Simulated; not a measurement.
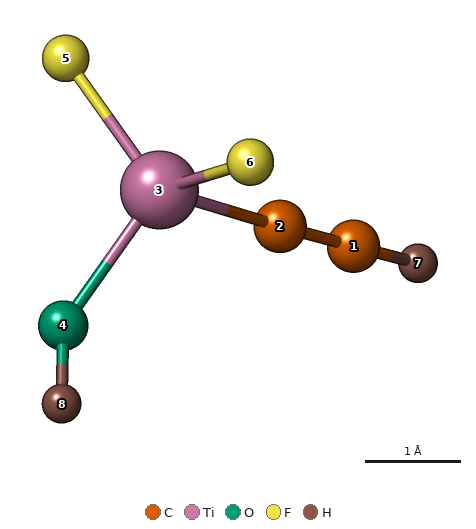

**Figure 1.** The structure as given in the input (ball-and-stick view, seen at a tilt; atoms are numbered from 1 in the order of the input). Sticks mark near contacts. Bond lengths as drawn: C–C 1.21 Å, C–H 1.07 Å, C–Ti 2.02 Å, F–Ti 1.75 Å, H–O 0.96 Å and O–Ti 1.76 Å.

## Molecular dynamics of C2H2F2OTi (part 1 of 2)

C2H2F2OTi, SMILES C#[C][Ti]([OH])([F])[F], computed with RKS r2SCAN/def2-SVP.

The geometry comes from this level: PBE0-D4/def2-TZVP. Figures and captions count atoms from 1; the log counts them from 0 in places.

**What the program printed**
```
Functional definition: r2SCAN
  name "r2SCAN"
  cite "Furness, Kaplan, Ning, Perdew & Sun, J. Phys. Chem. Lett. 11, 8208 (2020) doi:10.1021/acs.jpclett.0c02405"
  cite "Furness, Kaplan, Ning, Perdew & Sun, J. Phys. Chem. Lett. 11, 9248 (2020) doi:10.1021/acs.jpclett.0c03077"
  parent r2scan
  parameter k0 = 0.174
  parameter k1 = 0.065
  parameter a1 = 4.9479
  exchange = r2scan_x(k0 = k0, k1 = k1, a1 = a1)
  correlation = r2scan_c
1251 factors; their error is unknown
mean field evaluation 1: about -32676.6511 eV, gradient 8.4e1 eV
mean field evaluation 2: about -32158.0487 eV, gradient 4.4e2 eV
mean field evaluation 4: about -32680.3556 eV, gradient 6.3e1 eV
mean field evaluation 8: about -32690.9198 eV, gradient 1.3e0 eV
mean field evaluation 16: about -32690.8866 eV, gradient 7.6e-4 eV
mean field -32690.88661056 eV, -1201.3679242592 hartree, gradient 6.9e-5 eV, S^2 0.000000; 0 other end points of the search recorded, 0 dependent functions left out
the calculation of the forces begins
reference -32690.88665592 eV, -1201.3679259261 hartree; 31, 31 occupied and 80, 80 virtual orbitals, 1251 factors
md step     0: t =     0.00 fs  T =   700.0 K  F+E_penalty+E_count = -32690.88661056 eV  E_kin = 0.542892 eV  conserved = -32690.34371856 eV  (31 SCF iters)
these checks for a lower state are left out or cut short: starts, cluster_reference, orbital_swaps, neighbouring_geometries, increment
1251 factors; their error is unknown
mean field -32690.87358131 eV, -1201.3674454431 hartree, gradient 1.7e-5 eV, S^2 0.000000; 0 other end points of the search recorded, 0 dependent functions left out
[... from here on the field's lines of each further geometry are left out, up to the last ...]
md step     1: t =     0.50 fs  T =   683.3 K  F+E_penalty+E_count = -32690.87358131 eV  E_kin = 0.529974 eV  conserved = -32690.34360718 eV  (33 SCF iters)
md step     2: t =     1.00 fs  T =   658.6 K  F+E_penalty+E_count = -32690.85417411 eV  E_kin = 0.510793 eV  conserved = -32690.34338213 eV  (34 SCF iters)
md step     3: t =     1.50 fs  T =   630.4 K  F+E_penalty+E_count = -32690.83205136 eV  E_kin = 0.488932 eV  conserved = -32690.34312241 eV  (34 SCF iters)
md step     4: t =     2.00 fs  T =   604.1 K  F+E_penalty+E_count = -32690.81140764 eV  E_kin = 0.468503 eV  conserved = -32690.34291224 eV  (33 SCF iters)
md step     5: t =     2.50 fs  T =   583.9 K  F+E_penalty+E_count = -32690.79565846 eV  E_kin = 0.452863 eV  conserved = -32690.34281023 eV  (34 SCF iters)
md step     6: t =     3.00 fs  T =   572.1 K  F+E_penalty+E_count = -32690.78650455 eV  E_kin = 0.443692 eV  conserved = -32690.34283826 eV  (34 SCF iters)
md step     7: t =     3.50 fs  T =   568.1 K  F+E_penalty+E_count = -32690.78355825 eV  E_kin = 0.440614 eV  conserved = -32690.34298487 eV  (33 SCF iters)
md step     8: t =     4.00 fs  T =   569.1 K  F+E_penalty+E_count = -32690.78451758 eV  E_kin = 0.441368 eV  conserved = -32690.34320938 eV  (34 SCF iters)
md step     9: t =     4.50 fs  T =   570.5 K  F+E_penalty+E_count = -32690.78580641 eV  E_kin = 0.442438 eV  conserved = -32690.34345073 eV  (34 SCF iters)
md step    10: t =     5.00 fs  T =   567.4 K  F+E_penalty+E_count = -32690.78354408 eV  E_kin = 0.440014 eV  conserved = -32690.34363956 eV  (34 SCF iters)
md step    11: t =     5.50 fs  T =   555.8 K  F+E_penalty+E_count = -32690.77464101 eV  E_kin = 0.431064 eV  conserved = -32690.34371726 eV  (34 SCF iters)
md step    12: t =     6.00 fs  T =   534.1 K  F+E_penalty+E_count = -32690.75772659 eV  E_kin = 0.414245 eV  conserved = -32690.34365661 eV  (35 SCF iters)
md step    13: t =     6.50 fs  T =   503.3 K  F+E_penalty+E_count = -32690.73358200 eV  E_kin = 0.390317 eV  conserved = -32690.34347739 eV  (35 SCF iters)
md step    14: t =     7.00 fs  T =   466.6 K  F+E_penalty+E_count = -32690.70484287 eV  E_kin = 0.361852 eV  conserved = -32690.34324421 eV  (35 SCF iters)
md step    15: t =     7.50 fs  T =   428.4 K  F+E_penalty+E_count = -32690.67501770 eV  E_kin = 0.332275 eV  conserved = -32690.34303820 eV  (34 SCF iters)
md step    16: t =     8.00 fs  T =   392.8 K  F+E_penalty+E_count = -32690.64724693 eV  E_kin = 0.304670 eV  conserved = -32690.34291817 eV  (35 SCF iters)
md step    17: t =     8.50 fs  T =   362.2 K  F+E_penalty+E_count = -32690.62339937 eV  E_kin = 0.280897 eV  conserved = -32690.34289292 eV  (34 SCF iters)
md step    18: t =     9.00 fs  T =   337.1 K  F+E_penalty+E_count = -32690.60389894 eV  E_kin = 0.261411 eV  conserved = -32690.34292990 eV  (25 SCF iters)
md step    19: t =     9.50 fs  T =   316.8 K  F+E_penalty+E_count = -32690.58818896 eV  E_kin = 0.245703 eV  conserved = -32690.34298242 eV  (35 SCF iters)
the calculation of the forces begins
reference -32690.57547475 eV, -1201.3564902293 hartree; 31, 31 occupied and 80, 80 virtual orbitals, 1251 factors
1251 factors; their error is unknown
mean field -32690.57542962 eV, -1201.3564885705 hartree, gradient 1.4e-5 eV, S^2 0.000000; 1 other end points of the search recorded, 0 dependent functions left out
the calculation of the forces begins
reference -32690.57547475 eV, -1201.3564902293 hartree; 31, 31 occupied and 80, 80 virtual orbitals, 1251 factors
md step    20: t =    10.00 fs  T =   300.4 K  F+E_penalty+E_count = -32690.57542962 eV  E_kin = 0.232968 eV  conserved = -32690.34301612 eV  (25 SCF iters)
```

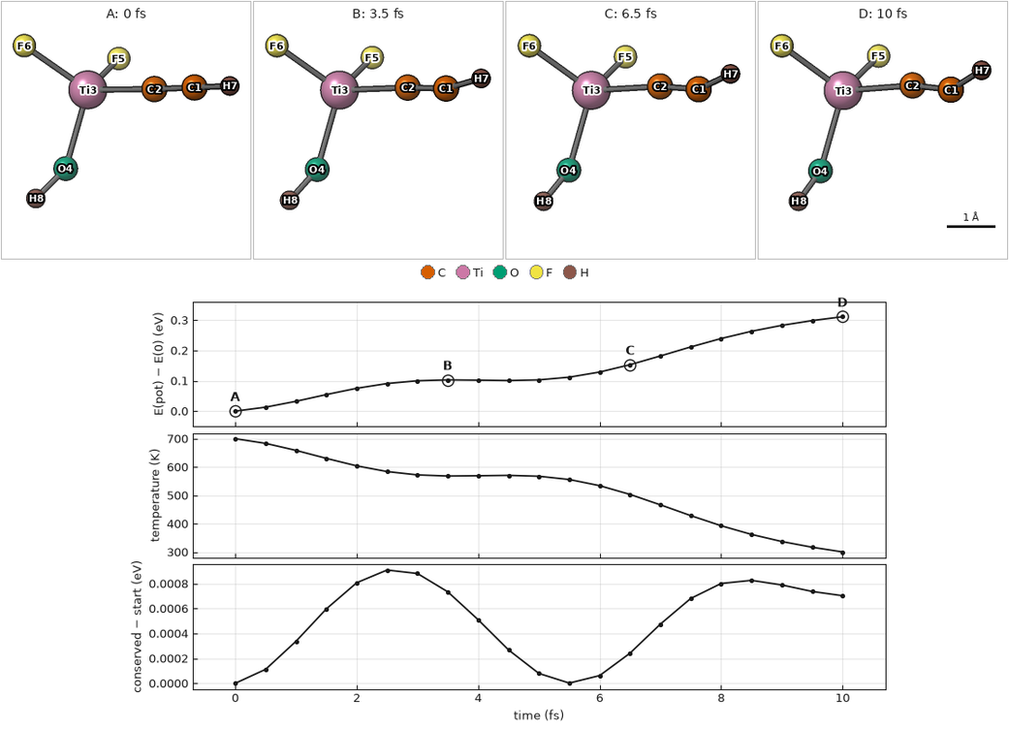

**Figure 2.** Frames of the molecular dynamics (ball-and-stick, seen at a tilt) above the curves, on which the letters mark them. The trajectory kept here has 21 frames over 10 fs. The temperature starts at 700 K, ranges from 300 to 700 K and averages 433 K over the second half. The potential energy ends 0.311 eV above its first value. The conserved quantity stays within 0.00091 eV. After an unweighted best fit of the last frame on the first, the root-mean-square displacement is 0.13 Å.

```
Total energy: -32690.57547475 eV, -1201.3564902293 hartree
Atom 0 at     1.363867    -1.406211    -1.366592 Å, force    -0.383542     2.917335     1.696613 eV/Å
Atom 1 at     0.816200    -0.453068    -0.723142 Å, force     0.771192    -2.728291    -1.382664 eV/Å
Atom 2 at    -0.228008     0.803877     0.473330 Å, force    -0.342281     0.890634    -1.075922 eV/Å
Atom 3 at    -1.891485     0.175348     0.687958 Å, force     0.944055     0.656270    -0.407867 eV/Å
Atom 4 at    -0.138486     2.357525    -0.418485 Å, force    -0.269142    -1.122902     0.869605 eV/Å
Atom 5 at     0.631872     0.852240     1.978959 Å, force     0.022081     0.028402     0.146019 eV/Å
Atom 6 at     2.211877    -1.914872    -1.821805 Å, force    -0.531207    -0.299754    -0.107944 eV/Å
Atom 7 at    -2.289787    -0.561857     1.150807 Å, force    -0.211156    -0.341693     0.262159 eV/Å
Dipole moment:    -0.162129    -0.482737     0.167630 e Å
```

**Trajectory as extended XYZ (Å, eV, eV/Å), 21 frames, from step=0 to step=20**
```
8
Properties=species:S:1:pos:R:3:forces:R:3 step=0 time_fs=0.0 energy=-32690.88661 temperature=700.0
C     1.3908   -1.3528   -1.3710    0.6429  -0.8526  -0.7287
C     0.7817   -0.5556   -0.6882   -0.8289   1.0906   0.9378
Ti   -0.2001    0.7954    0.4509    0.0189   0.1290   0.0660
O    -1.8503    0.2112    0.6484    0.2887   0.2725  -0.2393
F    -0.2011    2.3442   -0.3603   -0.0126  -0.1584   0.1034
F     0.6136    0.8827    1.9944   -0.0993   0.0045  -0.1560
H     1.9286   -2.0512   -1.9724    0.2018  -0.2597  -0.2239
H    -2.3709   -0.3311    1.2425   -0.2115  -0.2258   0.2407
8
Properties=species:S:1:pos:R:3:forces:R:3 step=1 time_fs=0.5 energy=-32690.87358 temperature=683.3
C     1.3864   -1.3531   -1.3685    1.2291  -1.4818  -1.2862
C     0.7859   -0.5528   -0.6923   -1.2226   1.5402   1.3421
Ti   -0.2014    0.7956    0.4523    0.0048   0.1640  -0.0439
O    -1.8529    0.2092    0.6505    0.4057   0.3619  -0.3179
F    -0.1979    2.3456   -0.3638   -0.0240  -0.2512   0.1637
F     0.6146    0.8811    1.9936   -0.0950   0.0048  -0.1431
H     1.9523   -2.0451   -1.9676   -0.0283  -0.0447  -0.0236
H    -2.3670   -0.3433    1.2377   -0.2697  -0.2932   0.3089
8
Properties=species:S:1:pos:R:3:forces:R:3 step=2 time_fs=1.0 energy=-32690.85417 temperature=658.6
C     1.3822   -1.3538   -1.3662    1.7740  -2.0442  -1.7801
C     0.7899   -0.5497   -0.6961   -1.5638   1.9327   1.6899
Ti   -0.2028    0.7959    0.4536   -0.0102   0.2023  -0.1493
O    -1.8554    0.2073    0.6526    0.4734   0.4038  -0.3446
F    -0.1946    2.3471   -0.3672   -0.0357  -0.3402   0.2223
F     0.6155    0.8796    1.9929   -0.0898   0.0053  -0.1285
H     1.9759   -2.0391   -1.9628   -0.2662   0.1545   0.1650
H    -2.3637   -0.3562    1.2335   -0.2817  -0.3142   0.3254
8
Properties=species:S:1:pos:R:3:forces:R:3 step=3 time_fs=1.5 energy=-32690.83205 temperature=630.4
C     1.3784   -1.3548   -1.3643    2.2315  -2.4840  -2.1644
C     0.7935   -0.5462   -0.6996   -1.8294   2.2349   1.9552
Ti   -0.2041    0.7961    0.4550   -0.0268   0.2441  -0.2490
O    -1.8579    0.2054    0.6545    0.4899   0.3920  -0.3178
F    -0.1914    2.3485   -0.3706   -0.0478  -0.4248   0.2791
F     0.6165    0.8781    1.9921   -0.0836   0.0059  -0.1123
H     1.9989   -2.0328   -1.9576   -0.4877   0.3144   0.3208
H    -2.3610   -0.3699    1.2302   -0.2461  -0.2826   0.2884
8
Properties=species:S:1:pos:R:3:forces:R:3 step=4 time_fs=2.0 energy=-32690.81141 temperature=604.1
C     1.3751   -1.3564   -1.3628    2.5645  -2.7590  -2.4056
C     0.7968   -0.5422   -0.7027   -2.0017   2.4185   2.1173
Ti   -0.2054    0.7963    0.4563   -0.0453   0.2897  -0.3420
O    -1.8603    0.2036    0.6565    0.4621   0.3295  -0.2448
F    -0.1881    2.3498   -0.3740   -0.0601  -0.5046   0.3336
F     0.6174    0.8765    1.9913   -0.0766   0.0066  -0.0946
H     2.0207   -2.0257   -1.9517   -0.6730   0.4207   0.4306
H    -2.3590   -0.3843    1.2275   -0.1698  -0.2014   0.2054
8
Properties=species:S:1:pos:R:3:forces:R:3 step=5 time_fs=2.5 energy=-32690.79566 temperature=583.9
C     1.3722   -1.3585   -1.3619    2.7487  -2.8429  -2.4850
C     0.7997   -0.5378   -0.7054   -2.0703   2.4636   2.1638
Ti   -0.2068    0.7966    0.4577   -0.0662   0.3387  -0.4279
O    -1.8627    0.2018    0.6584    0.4033   0.2281  -0.1404
F    -0.1849    2.3511   -0.3773   -0.0727  -0.5794   0.3858
F     0.6184    0.8750    1.9906   -0.0688   0.0073  -0.0755
H     2.0409   -2.0176   -1.9447   -0.8078   0.4670   0.4878
H    -2.3574   -0.3991    1.2253   -0.0662  -0.0823   0.0914
8
Properties=species:S:1:pos:R:3:forces:R:3 step=6 time_fs=3.0 energy=-32690.78651 temperature=572.1
C     1.3699   -1.3612   -1.3614    2.7730  -2.7264  -2.3982
C     0.8022   -0.5329   -0.7077   -2.0339   2.3619   2.0920
Ti   -0.2081    0.7968    0.4590   -0.0897   0.3907  -0.5063
O    -1.8649    0.2001    0.6603    0.3301   0.1047  -0.0229
F    -0.1817    2.3523   -0.3806   -0.0856  -0.6492   0.4356
F     0.6193    0.8735    1.9898   -0.0603   0.0082  -0.0554
H     2.0592   -2.0084   -1.9365   -0.8822   0.4522   0.4907
H    -2.3559   -0.4142    1.2234    0.0486   0.0577  -0.0354
```

The run behind this (8 atoms in its input) needed 52 s of wall time on 4 threads of Arm Neoverse V2. Command: `dft run in.yaml --threads 4 --pin off --events-out ev --progress --plain --max-ram 10444MiB`. The host was shared with other jobs. The program was a development build.
